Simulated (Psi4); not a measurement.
**C2H8Si (dimethylsilane): TPSSh/def2-SVP**

What is the vertical ionisation energy of C2H8Si (dimethylsilane) at TPSSh/def2-SVP? 

The results are computed with Psi4 1.11.

**Measured values to compare with.**

NIST CCCBDB quotes, for the gas: dipole moment 0.75 D.

How close the calculation comes is told below.

### Step 1. Starting point

C2H8Si has 11 atoms, charge 0, and is taken as a singlet. As SMILES, `C[SiH2]C`. The coordinates come from a PBE0-D4/def2-TZVP relaxation.

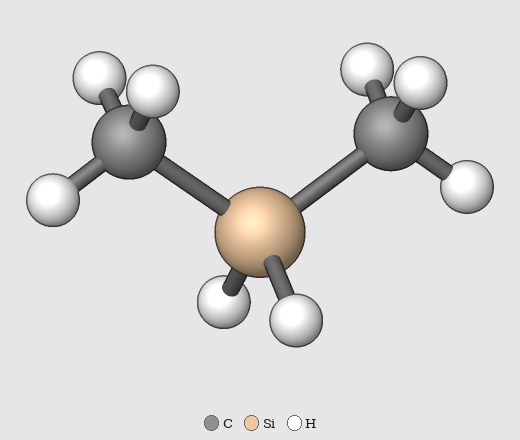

Viewed from a chosen angle; carbon grey, silicon light orange, hydrogen white.

### Step 2. Energy and gradient at TPSSh/def2-SVP

Contents of c2h8si.xyz:

```xyz
11
C2H8Si
C     -1.050200     0.967200    -0.661200
Si    -0.309200    -0.653200    -0.087600
C      1.346600    -0.392300     0.745700
H     -2.015800     0.806900    -1.146100
H     -0.391700     1.464600    -1.377800
H     -1.204900     1.644900     0.182100
H     -0.139900    -1.564200    -1.256100
H     -1.245100    -1.319300     0.863300
H      2.058200     0.075200     0.060400
H      1.772600    -1.342000     1.077400
H      1.244800     0.255200     1.620300
```

Contents of run.py:

```python
import psi4

psi4.set_memory('1600 MB')
psi4.set_num_threads(1)
psi4.core.set_output_file('run.log', False)

with open('c2h8si.xyz') as f:
    atoms = ''.join(f.readlines()[2:])
geom = psi4.geometry('0 1\n' + atoms + 'symmetry c1')

options = {'basis': 'def2-SVP', 'reference': 'rks', 'puream': True, 'e_convergence': 1e-09, 'd_convergence': 1e-08, 'scf_type': 'pk', 'dft_radial_points': 99, 'dft_spherical_points': 590}
psi4.set_options(options)

result, w = psi4.gradient("tpssh", molecule=geom, return_wfn=True)
psi4.oeprop(w, "DIPOLE", "WIBERG_LOWDIN_INDICES", "QUADRUPOLE", title="TPSSH")
print('gradient / Eh bohr^-1')
print(result.np.round(6))
print(f'energy = {w.energy():.10f} Eh')
```

Command:

```sh
$ python run.py
```

run.log, shortened:

```text
[...]
  Running in c1 symmetry.
[...]
  Nuclear repulsion =  114.158504220796615
[...]
  Multiplicity = 1
[...]
  Nalpha       = 17
  Nbeta        = 17
[...]
    Number of basis functions: 86
[...]
   @RKS iter   1:  -370.01302899952498   -2.13185e-01   1.00628e-02 ADIIS/DIIS
[...]
   @RKS iter  10:  -370.41565117276190   -4.77485e-12   9.96046e-09 DIIS
[...]
    Orbital Energies [Eh]
    ---------------------
    Doubly Occupied:
       1A    -65.960903     2A    -10.109342     3A    -10.109314
       4A     -5.203276     5A     -3.554456     6A     -3.554265
       7A     -3.554025     8A     -0.684383     9A     -0.658823
      10A     -0.476704    11A     -0.401292    12A     -0.397254
      13A     -0.380089    14A     -0.379798    15A     -0.307911
      16A     -0.303688    17A     -0.298536
[...]
  @RKS Final Energy:  -370.41565117276190
   => Energetics <=
    Nuclear Repulsion Energy =            114.1585042207966154
    One-Electron Energy =                -734.9869397962261246
    Two-Electron Energy =                 281.8589462080748831
    DFT Exchange-Correlation Energy =     -31.4461618054073142
    Empirical Dispersion Energy =           0.0000000000000000
    VV10 Nonlocal Energy =                  0.0000000000000000
    Total Energy =                       -370.4156511727618977
[...]
  -Total Gradient:
     Atom            X                  Y                   Z
    ------   -----------------  -----------------  -----------------
       1       -0.000432085400     0.001195792703    -0.000308154095
       2        0.002422089753     0.005070072377     0.000694089973
       3        0.001118265110     0.000338115792     0.000552025687
       4        0.005806531359     0.000621938638     0.002951694264
       5       -0.003642809465    -0.003161625872     0.004248614888
       6        0.001060371224    -0.004235388939    -0.004790746434
       7       -0.000035766506     0.000661277131     0.000710603705
       8        0.000628995303     0.000526409991    -0.000556104900
       9       -0.004412278643    -0.002718816963     0.003790470153
      10       -0.002791736036     0.005455189066    -0.002087271864
      11        0.000275471685    -0.003759008759    -0.005206061473
[...]
 Multipole Moments:
 ------------------------------------------------------------------------------------
     Multipole            Electronic (a.u.)      Nuclear  (a.u.)        Total (a.u.)
 ------------------------------------------------------------------------------------
 L = 1.  Multiply by 2.5417464519 to convert [e a0] to [Debye]
 Dipole X            :         -0.5590424            0.6948138            0.1357713
 Dipole Y            :         -1.1484815            1.4281526            0.2796711
 Dipole Z            :         -0.1586318            0.1971487            0.0385169
 Magnitude           :                                                    0.3132624
 L = 2.  Multiply by 1.3450342976 to convert [e a0^2] to [Debye ang]
 Quadrupole XX       :       -145.8853629          124.3677831          -21.5175798
 Quadrupole XY       :         39.1206876          -39.5246780           -0.4039905
[...]
```

Standard output:

```text
gradient / Eh bohr^-1
[[-4.320e-04  1.196e-03 -3.080e-04]
 [ 2.422e-03  5.070e-03  6.940e-04]
 [ 1.118e-03  3.380e-04  5.520e-04]
 [ 5.807e-03  6.220e-04  2.952e-03]
 [-3.643e-03 -3.162e-03  4.249e-03]
 [ 1.060e-03 -4.235e-03 -4.791e-03]
 [-3.600e-05  6.610e-04  7.110e-04]
 [ 6.290e-04  5.260e-04 -5.560e-04]
 [-4.412e-03 -2.719e-03  3.790e-03]
 [-2.792e-03  5.455e-03 -2.087e-03]
 [ 2.750e-04 -3.759e-03 -5.206e-03]]
energy = -370.4156511728 Eh
```

Run time: 32 s. Hardware: 1 thread of AMD EPYC 9R45 (Zen 5), shared host; peak memory 0.99 GiB.

### Step 3. The doublet cation at the same level

Contents of job.in:

```
memory 1.6 GB

molecule geom {
  1 2
  C     -1.050200     0.967200    -0.661200
  Si    -0.309200    -0.653200    -0.087600
  C      1.346600    -0.392300     0.745700
  H     -2.015800     0.806900    -1.146100
  H     -0.391700     1.464600    -1.377800
  H     -1.204900     1.644900     0.182100
  H     -0.139900    -1.564200    -1.256100
  H     -1.245100    -1.319300     0.863300
  H      2.058200     0.075200     0.060400
  H      1.772600    -1.342000     1.077400
  H      1.244800     0.255200     1.620300
  units angstrom
  symmetry c1
  no_reorient
  no_com
}

set {
  basis                def2-SVP
  reference            uks
  puream               true
  e_convergence        1e-09
  d_convergence        1e-08
  scf_type             pk
  dft_radial_points    99
  dft_spherical_points 590
  maxiter              200
}

result, w = gradient("tpssh", return_wfn=True)
oeprop(w, "DIPOLE", "QUADRUPOLE", "LOWDIN_CHARGES", title="TPSSH")
print_variables()
```

Command:

```sh
$ psi4 -i job.in -o job.out -n 1
```

job.out, shortened:

```text
[...]
  Running in c1 symmetry.
[...]
  Nuclear repulsion =  114.158504220796615
[...]
  Multiplicity = 2
[...]
  Nalpha       = 17
  Nbeta        = 16
[...]
    Number of basis functions: 86
[...]
   @UKS iter   1:  -369.60637977523123    1.93464e-01   9.91929e-03 ADIIS/DIIS
[...]
   @UKS iter  21:  -370.01682487291293   -3.86535e-12   5.34731e-09 DIIS
[...]
   @S^2 Observed:                7.569017426E-01
[...]
  @UKS Final Energy:  -370.01682487291293
   => Energetics <=
    Nuclear Repulsion Energy =            114.1585042207966154
    One-Electron Energy =                -726.4304206476788295
    Two-Electron Energy =                 273.4090047576839879
    DFT Exchange-Correlation Energy =     -31.1539132037147333
    Empirical Dispersion Energy =           0.0000000000000000
    VV10 Nonlocal Energy =                  0.0000000000000000
    Total Energy =                       -370.0168248729129346
[...]
  -Total Gradient:
     Atom            X                  Y                   Z
    ------   -----------------  -----------------  -----------------
       1       -0.007663889404    -0.064278526625     0.003495277811
       2        0.036157806213     0.074242991452     0.010294917697
       3       -0.044797596735    -0.043223407958    -0.018368191217
       4        0.010158348333     0.026862229636     0.002188773390
       5       -0.009023314965     0.001567152861     0.002997581882
       6       -0.002618655271     0.000117645534    -0.009315416142
       7       -0.001546596713    -0.005274747151    -0.002477625082
       8       -0.003393256755    -0.004850544583     0.001053402198
       9        0.000786765925    -0.003984577622     0.008762833953
      10        0.014747449802     0.024215868766     0.004893122185
      11        0.007188422526    -0.005403355942    -0.003525961162
[...]
```

Run time: 1.8 min. Hardware: 1 thread of AMD EPYC 9R45 (Zen 5), shared host; peak memory 0.99 GiB.

### Step 4. What came out

At TPSSh/def2-SVP:

| quantity | value |
| --- | --- |
| singlet C2H8Si: total energy | -370.41565 Eh |
| singlet C2H8Si: dipole moment | 0.80 D |
| singlet C2H8Si: HOMO energy | -8.12 eV |
| singlet C2H8Si: LUMO energy | 1.37 eV |
| singlet C2H8Si: HOMO–LUMO gap | 9.49 eV |
| singlet C2H8Si: largest force on an atom | 0.336 eV/Å |
| doublet cation: total energy | -370.01682 Eh |
| doublet cation: HOMO energy (highest over α and β) | -14.23 eV |
| doublet cation: LUMO energy (lowest over α and β) | -13.56 eV |
| doublet cation: ⟨S²⟩ | 0.757 |
| doublet cation: largest force on an atom | 4.279 eV/Å |
| vertical ionisation energy (to the doublet cation) | 10.853 eV |

Removing an electron at fixed nuclei costs 10.85 eV (250 kcal/mol). The largest force (singlet C2H8Si) is 0.34 eV/Å: the shape isn't a stationary point for this species at this level. The negative HOMO energy of the first species, 8.12 eV, lies 2.73 eV below that difference. At TPSSh/def2-SVP: The measured dipole moment is 0.75 D (NIST CCCBDB); the computed value is 0.05 D (6 %) too high.
